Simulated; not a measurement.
# SrLaAlO4 (I4mm): phonons and vibrational spectra, part 2 of 2

Aim: the vibrations of SrLaAlO4 (I4mm), their spectra, and whether the structure is stable.

DFT PBEsol, scalar-relativistic, plane waves, PAW; PAW set soft_1.

So far. Step 3 (Relaxing to small forces for the phonons): The largest force component left is 0.89 meV/Å and the pressure is -0.002 GPa, within the tolerances set. The cell now holds 12.49 Å³/atom. The relaxed cell has a = 3.753, c = 12.414 Å (conventional setting).

**4. Zone-centre response**

The zone centre is the only wavevector solved here; it holds the modes that light can see, as far as symmetry allows. The response to a homogeneous field gives the Born charges and the dielectric tensor.

File input.yaml:

```yaml
crystal:
  lattice:
    - [-1.876443433, 1.876443433, 6.2068483731]
    - [1.876443433, -1.876443433, 6.2068483731]
    - [1.876443433, 1.876443433, -6.2068483731]
  atoms:
    - { symbol: Sr, position: [0.642206021, 0.642206021, 0.0] }
    - { symbol: La, position: [0.3582135564, 0.3582135564, 0.0] }
    - { symbol: Al, position: [0.0050502053, 0.0050502053, 0.0] }
    - { symbol: O, position: [0.8388386538, 0.8388386538, 0.0] }
    - { symbol: O, position: [0.1638996136, 0.1638996136, 0.0] }
    - { symbol: O, position: [0.995896475, 0.495896475, 0.5] }
    - { symbol: O, position: [0.495896475, 0.995896475, 0.5] }
kpoints:
  mp_grid: { grid: [8, 8, 8] }
hamiltonian:
  xc: pbesol
  pseudopotentials: { kind: paw, paw: { folder: soft_1 }, xc_functional: pbe }
scf:
  occupations: { method: fixed }
output:
  eigenvalues: true
phonons:
  method: dfpt
  dielectric: true
  rigid_motions: translations
```

Run with:

```bash
> dft run input.yaml --threads 4 --pin off --max-ram 15360MiB --backend cpu --events-out ev --progress --plain --runs-dir out
```

Numbers of over 12 decimals in the logs are rounded to 6 here.

Output:

```text
[...]
Crystal: 7 atoms, lattice volume = 87.418 Å³
Basis set: ecut = 420 eV, 1697 PW (Γ), exchange–correlation on 96×96×96 points (8 copies of the dense FFT grid, shifted against one another)
Bands: 31, of which v1, the nominal top of the filled ones, is band 24 counted from 1 (23 counted from 0)
Symmetry: 8 space group operations
k-points: 260 of 512 (irreducible under 1 space group operation, time reversal used)
[...]
SCF iter   1: F=—  HF=-12435.398158 eV  |F-HF|=—  |Δ(HF+E_count)|=         —  Δρ=6.46e-2  dr2=5.16e0  ethr=3.10e-3  ⟨swp⟩=4.9  Hψ=35964  notcnv=0  defer=436
[...]
SCF iter  13: F=-12434.118429 eV  HF=-12434.118429 eV  |F-HF|=2.18e-11  |Δ(HF+E_count)|=  7.33e-10  Δρ=3.01e-7  dr2=7.21e-11  ethr=1.00e-12  ⟨swp⟩=15.0  Hψ=68534  notcnv=0
SCF 1 converged in 13 iterations: F = -12434.118429 eV  dr2 = 7.21e-11
[...]
NSCF: frozen V_eff on 3 k-points
DFPT response loops at Γ: preconditioner auto → Resta (q_TF=auto, 2.469 Å⁻¹)  ε∞=4.5 (no band partly filled); β = 1.00, the filter's whole step (`scf.mixing.beta` (0.50) is not read by the response loops at its default; to damp them type it under 1.00, their step now; it binds the ground state too); Broyden in place of MSR1
SCF converged after 13 iterations
Free energy (F): -12434.118429 eV
[...]
Internal energy: -12434.118429 eV  (E = F + TS)
E sigma→0 (E₀):  -12434.118429 eV
Fermi energy:    10.009256 eV
[...]
--- Band table (eV; the first three rows and the last of 260) ---
  k-point 0: bands = [... 20 lower, 9.1810, 9.7108, 9.7108, 9.8123, 13.5635, 14.7603, 14.9153, 15.1320, ... 3 higher]
  k-point 1: bands = [... 20 lower, 9.0209, 9.1672, 9.6962, 9.9494, 13.7124, 14.8547, 14.9101, 15.0724, ... 3 higher]
  k-point 2: bands = [... 20 lower, 8.8337, 9.1029, 9.6833, 9.8718, 14.2115, 14.8165, 14.9038, 14.9732, ... 3 higher]
  k-point 259: bands = [... 20 lower, 9.1797, 9.1797, 9.8002, 9.8002, 13.0178, 14.6871, 14.8978, 15.1084, ... 3 higher]
--- Phonons (Γ-DFPT): 13 representative perturbations + reference, on 260 of 512 k-points (Σ response iterations 47) ---
  k mesh reduced under 1 symmetry operation, with k and −k counted as one. Each operation leaves every solved perturbation unchanged. A smaller set is not considered because the run solves the response to a homogeneous field
  ASR residual: 3.480e-4 → 0.000e0 eV/Å²; symmetrization residual: 3.337e-5 eV/Å²
  ASR residual per site (eV/Å²): 3.48e-4 1.12e-4 4.13e-5 1.50e-4 1.58e-4 1.39e-4 1.39e-4
  Γ frequencies (cm⁻¹): 0.00 0.00 0.00 119.20 119.20 183.37 183.37 224.79 248.63 286.88 286.88 300.06 300.06 328.07 343.68 431.04 431.04 462.20 554.34 669.53 669.53
  ε∞ (high-frequency dielectric tensor):
        4.334460    -0.000000     0.000000
        0.000000     4.334460     0.000000
        0.000000     0.000000     4.428823
  ε⁰ (static dielectric tensor: ions relaxed, cell fixed):
       22.400276     0.000000     0.000000
        0.000000    22.400276    -0.000000
        0.000000    -0.000000    18.573164
  ε⁰ − ε∞ (ionic part):
       18.065816     0.000000     0.000000
        0.000000    18.065816    -0.000000
        0.000000    -0.000000    14.144341
  softest optical mode at Γ: 119.20 cm⁻¹; the repairs (sum rule, projections) moved no ω² at Γ by more than (3.82 cm⁻¹)²
  Born effective charges Z* (e; rows j = field, columns β = displacement):
    site 0:
         2.39867   -0.00000    0.00000
         0.00000    2.39867    0.00000
         0.00000   -0.00000    2.78859
    site 1:
         4.05611    0.00000    0.00000
        -0.00000    4.05611   -0.00000
         0.00000    0.00000    4.10655
    site 2:
         2.94731   -0.00000    0.00000
         0.00000    2.94731    0.00000
         0.00000   -0.00000    3.09492
    site 3:
        -2.62099   -0.00000   -0.00000
         0.00000   -2.62099    0.00000
        -0.00000   -0.00000   -2.23110
    site 4:
        -1.97557    0.00000   -0.00000
        -0.00000   -1.97557   -0.00000
        -0.00000    0.00000   -3.29923
    site 5:
        -2.46097    0.00000   -0.00000
         0.00000   -2.34456    0.00000
        -0.00000    0.00000   -2.22987
    site 6:
        -2.34456   -0.00000   -0.00000
        -0.00000   -2.46097    0.00000
        -0.00000   -0.00000   -2.22987
  Z* charge neutrality: 1.000e-5 e pre-enforcement
  k-mesh period / interband length: 30.0 Å / 1.31 Å = 23.00 at k = (0.0000, 0.0000, 0.0000), direct gap 3.751 eV — 14 or more, which is no proof of convergence
  optical modes at Γ without the LO–TO term, one row a degenerate level:
      ω (cm⁻¹)  modes    IR ((D/Å)²/amu)
        119.20      2             2.8775
        183.37      2            35.3312
        224.79      1             0.0443
        248.63      1            17.3411
        286.88      2             0.0078
        300.06      2             0.0477
        328.07      1            31.4167
        343.68      1             0.0000
        431.04      2            37.0079
        462.20      1             1.1975
[...]
optical modes at Γ + LO–TO along q̂ = [1.0000, 0.0000, 0.0000]:
      ω (cm⁻¹)  modes    IR ((D/Å)²/amu)
[...]
optical modes at Γ + LO–TO along q̂ = [0.0000, 1.0000, 0.0000]:
      ω (cm⁻¹)  modes    IR ((D/Å)²/amu)
[...]
optical modes at Γ + LO–TO along q̂ = [0.0000, 0.0000, 1.0000]:
      ω (cm⁻¹)  modes    IR ((D/Å)²/amu)
        119.20      2             2.8775
        183.37      2            35.3312
        224.83      1             0.0003
        276.30      1             0.2880
        286.88      2             0.0078
        300.06      2             0.0477
        343.68      1             0.0000
        431.04      2            37.0079
        456.88      1             0.6102
        550.77      1             1.8740
        615.43      1            47.4807
        669.53      2            12.4661
```

The job ended after 3.3 min (4 threads of AMD EPYC 9R45, shared host; peak memory 3.4 GiB).

This step gave:

| Item | Value |
| --- | --- |
| sum-rule residual before enforcement | 3.48e-4 eV/Å² |
| miss of the charge sum rule | 1.00e-5 e |
| point group | 4mm |
| highest optical mode at the zone centre (no LO-TO term) | 669.5 cm⁻¹ |
| lowest optical zone-centre mode | 119.2 cm⁻¹ |
| mean high-frequency dielectric constant | 4.366 |
| largest Born charge (third of the trace) | 4.073 e |
| mean static dielectric constant | 21.12 |
| top of the zone-centre spectrum with the field | 723.0 cm⁻¹ |

Without the LO-TO term. Patterns of degenerate modes are one choice out of their space. The modes at Γ (shares of kinetic energy by element, %):

```tsv
mode	frequency (cm⁻¹)	symmetry	Sr %	La %	Al %	O %
1	0.0	acoustic	28	44	8	20
2	0.0	acoustic	28	44	8	20
3	0.0	acoustic	28	44	8	20
4	119.2	E	45	49	1	5
5	119.2	E	45	49	1	5
6	183.4	E	26	4	9	60
7	183.4	E	26	4	9	60
8	224.8	A1	67	31	1	1
9	248.6	A1	5	24	19	52
10	286.9	E	0	1	3	95
11	286.9	E	0	1	3	95
12	300.1	E	1	1	11	87
13	300.1	E	1	1	11	87
14	328.1	A1	0	0	61	39
15	343.7	B1	0	0	0	100
16	431.0	E	0	0	52	48
17	431.0	E	0	0	52	48
18	462.2	A1	0	1	3	96
19	554.3	A1	0	0	8	92
20	669.5	E	0	0	15	85
21	669.5	E	0	0	15	85
```

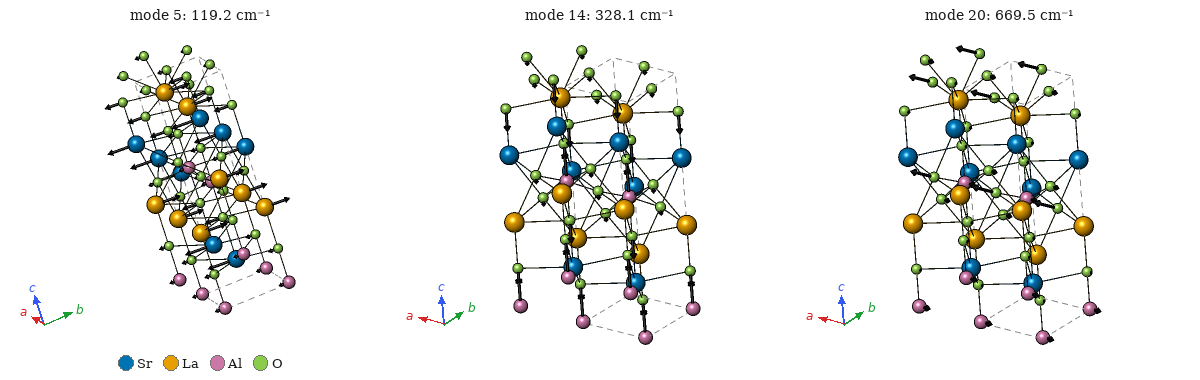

Displacement patterns of modes 5, 14 and 20 at Γ; arrows are exaggerated. 2×1×1 conventional cells are drawn. Some periodic images of atoms are drawn too.

Optical modes at the zone centre, without and with the macroscopic field of the longitudinal modes; each column is sorted by frequency, so a row need not hold one and the same mode. Modes with and without the field, by row:

```tsv
rank among optical modes	no field (cm⁻¹)	q along (1, 0, 0) (cm⁻¹)	q along (0, 0, 1) (cm⁻¹)
1	119.2	119.2	119.2
2	119.2	123.9	119.2
3	183.4	183.4	183.4
4	183.4	224.8	183.4
5	224.8	248.6	224.8
6	248.6	286.3	276.3
7	286.9	286.9	286.9
8	286.9	288.8	286.9
9	300.1	300.1	300.1
10	300.1	300.7	300.1
11	328.1	328.1	343.7
12	343.7	343.7	431
13	431	431	431
14	431	462.2	456.9
15	462.2	554.3	550.8
16	554.3	554.4	615.4
17	669.5	669.5	669.5
18	669.5	723	669.5
```

Born charge (rows field, columns displacement) (e), principal values of the symmetric part by kind of site:

```tsv
atom	atoms with these values	low	middle	high	mean
Sr1	1	2.40	2.40	2.79	2.53
La2	1	4.06	4.06	4.11	4.07
Al3	1	2.95	2.95	3.09	3.00
O4	1	-2.62	-2.62	-2.23	-2.49
O5	1	-3.30	-1.98	-1.98	-2.42
O6	2	-2.46	-2.34	-2.23	-2.35
```

In full for O4:

```
-2.62  0.00  0.00
 0.00 -2.62  0.00
 0.00  0.00 -2.23
```

High-frequency dielectric tensor:

```
4.33 0.00 0.00
0.00 4.33 0.00
0.00 0.00 4.43
```

Static dielectric tensor (ions relaxed, fixed cell):

```
22.40  0.00  0.00
 0.00 22.40  0.00
 0.00  0.00 18.57
```

Transverse modes. Lines of the infrared spectrum (strongest = 100):

```tsv
position (cm⁻¹)	label	relative intensity
119	E	7.8
183	E	95
225	A1	0.1
249	A1	47
287	E	0.0
300	E	0.1
328	A1	85
344	B1	0.0
431	E	100
462	A1	3.2
554	A1	0.7
670	E	34
```

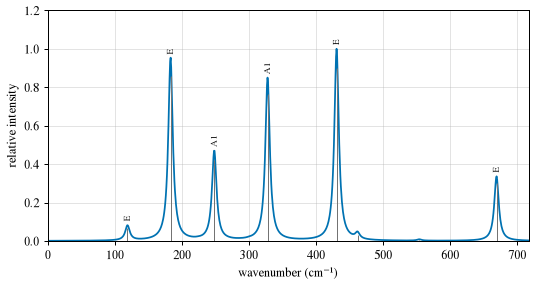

The infrared spectrum, broadened with Lorentzians of width 8 cm⁻¹; bars mark the lines.

Before it was imposed, the acoustic sum rule was missed by 3.5e-4 eV/Å² and the charge sum rule by 1.0e-5 e. Small misses are needed for a sound result but don't prove that mesh and cutoff are converged. The lowest optical mode is real, 119 cm⁻¹.

**5. What came out**

| Quantity | Value |
| --- | --- |
| space group after relaxation (within 0.01 Å) | I4mm |
| volume per atom | 12.5 Å³ |
| gap on the k-mesh | 3.01 eV |
| highest optical mode at the zone centre (no LO-TO term) | 670 cm⁻¹ |
| top of the zone-centre spectrum with the field | 723 cm⁻¹ |
| lowest optical zone-centre mode | 119 cm⁻¹ |
| mean high-frequency dielectric constant | 4.37 |
| mean static dielectric constant | 21.1 |
| largest Born charge (third of the trace) | 4.07 e |
| imaginary modes at Γ (the only wavevector solved) | none |

The structure is stable against zone-centre distortions, since no mode there is imaginary; other wavevectors were not solved, so zone-boundary instabilities are untested. Without the field, the optical modes at Γ span 119 to 670 cm⁻¹. No dispersion was computed. The highest mode in this list at Γ, 669.5 cm⁻¹, is mostly motion of O (85 % of the kinetic energy). With the macroscopic field of the longitudinal modes the top of the zone-centre spectrum lies at 723 cm⁻¹, against 670 cm⁻¹ without it. Lattice motion raises the mean dielectric constant from 4.366 to 21.12. The strongest infrared line is at 431 cm⁻¹. Spin-orbit coupling is left out, which can matter for the heavy elements here. The PAW files were made for PBE and serve the other functionals too. These are harmonic frequencies at zero temperature: anharmonic shifts, linewidths and thermal expansion are left out.

[Logs are printed without paths, hosts, clocks, repeated set-up lines and the standing remarks that a program may print on its own settings, such as how far it seeks lower states.]

[Hosts, paths, dates, database ids (printed as entryN), source tags and the programs' standing remarks are cut or masked in the printed files.]
